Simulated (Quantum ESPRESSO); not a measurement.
# X-ray absorption near the B K edge of YRh₃B with and without a core hole

YRh₃B in the cubic space group Pm3̄m, a = 4.164 Å. Nearest to the absorbing atom are six Rh at 2.08 Å. The B K edge was computed with LDA in Quantum ESPRESSO's XSpectra, from dipole transitions into the empty bands. Each line is drawn as a Lorentzian of 0.4 eV half width that widens to 1.75 eV at 25 eV.

Both curves are for the same site and scaled to the same mean over the first 20 eV, so a change of the whole doesn't show. Each counts energy from its own Fermi level.

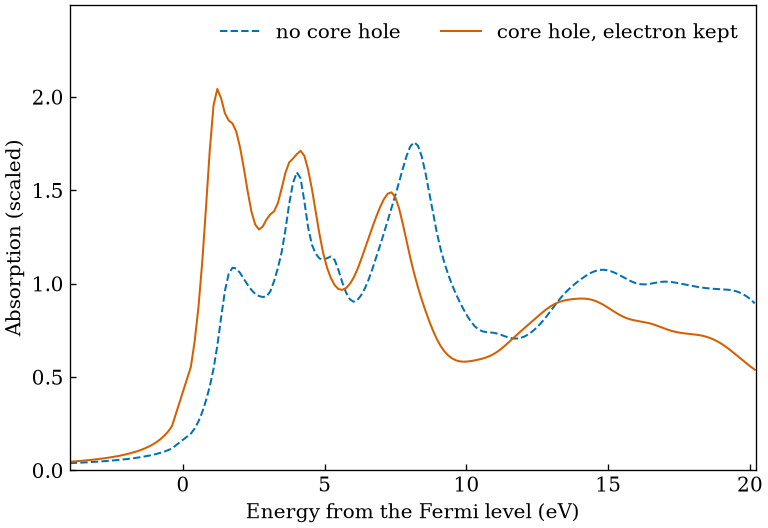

With the hole, the first 6 eV of the scaled curve hold 45 % more weight than without it. Point by point the curves differ by up to 69 % of the greatest height. One expects this: the hole pulls the empty states of its own atom down. The cell is small for a core hole: its images are 5.9 Å away. At the upper end the intensity may be too low, as the partial waves used there are incomplete.

Run times and hardware (LDA, YBRh3, cutoff 57 Ry), all on 4 MPI ranks of Intel Xeon Platinum 8375C at 2.90GHz (Ice Lake), shared host:

| program | run | atoms | k-mesh | core hole | wall time |
| --- | --- | --- | --- | --- | --- |
| Quantum ESPRESSO's pw.x | SCF | 5 | 7×7×7 | – | 13 s |
| Quantum ESPRESSO's xspectra.x | absorption spectrum | 5 | 7×7×7 | – | 75 s |
| Quantum ESPRESSO's pw.x | SCF | 10 | 6×6×6 | XCH | 46 s |
| Quantum ESPRESSO's xspectra.x | absorption spectrum | 10 | 7×7×7 | XCH | 6 min |

Each time is that of one step. Some steps read the files of earlier runs, which need not all be listed here.

[This study's Quantum ESPRESSO runs used version 7.5.]
